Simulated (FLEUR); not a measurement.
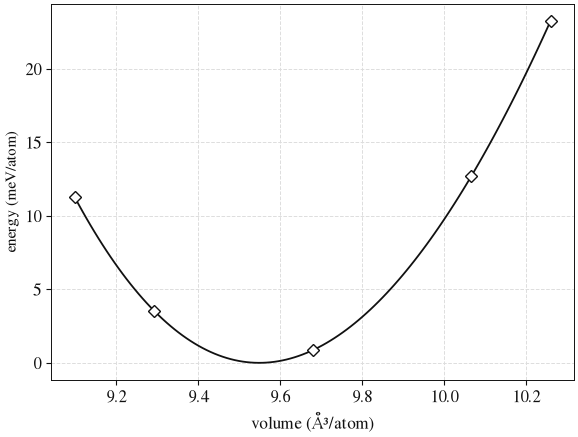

The picture above shows the energy against volume for MgB₂, space group P6/mmm (No. 191).

Starting cell:
```
CELL_PARAMETERS angstrom
3.08500 0.00000 0.00000
-1.54250 2.67169 0.00000
0.00000 0.00000 3.52300
ATOMIC_POSITIONS crystal
Mg 0.00000 0.00000 0.00000
B 0.66667 0.33333 0.50000
B 0.33333 0.66667 0.50000
```

Method: all-electron LAPW DFT, no spin polarisation; energies at scaled volumes of the given cell, shape and fractions fixed, counted from the fit's minimum, third-order Birch-Murnaghan fit (FLEUR MaX-R8.1 (later development tree)). Level: r2SCAN.

k mesh 10×10×8; occupations Fermi–Dirac; smearing width 0.05 eV; potentials all electron; program settings basis FLAPW, kmax 4.77 1/bohr.

This calculation gives: equilibrium volume 9.55 Å³/atom and bulk modulus 158 GPa.

Now the level changes from r2SCAN to LDA. What happens?

The equilibrium volume falls from 9.55 to 9.20 Å³/atom (−3.7 %) and the bulk modulus rises from 158 to 164 GPa (+3.8 %).

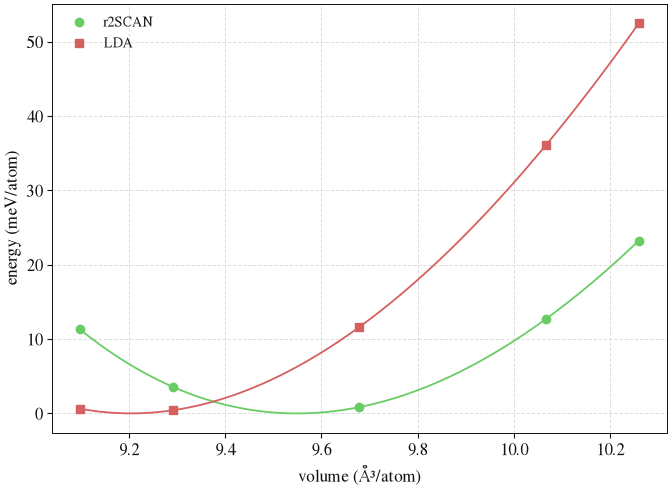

The two results together.

For both, limits of the calculation: shape and atomic fractions are frozen while scaling, which makes layered, chain and framework solids too stiff.

V0 and the bulk modulus come from third-order Birch–Murnaghan fits.
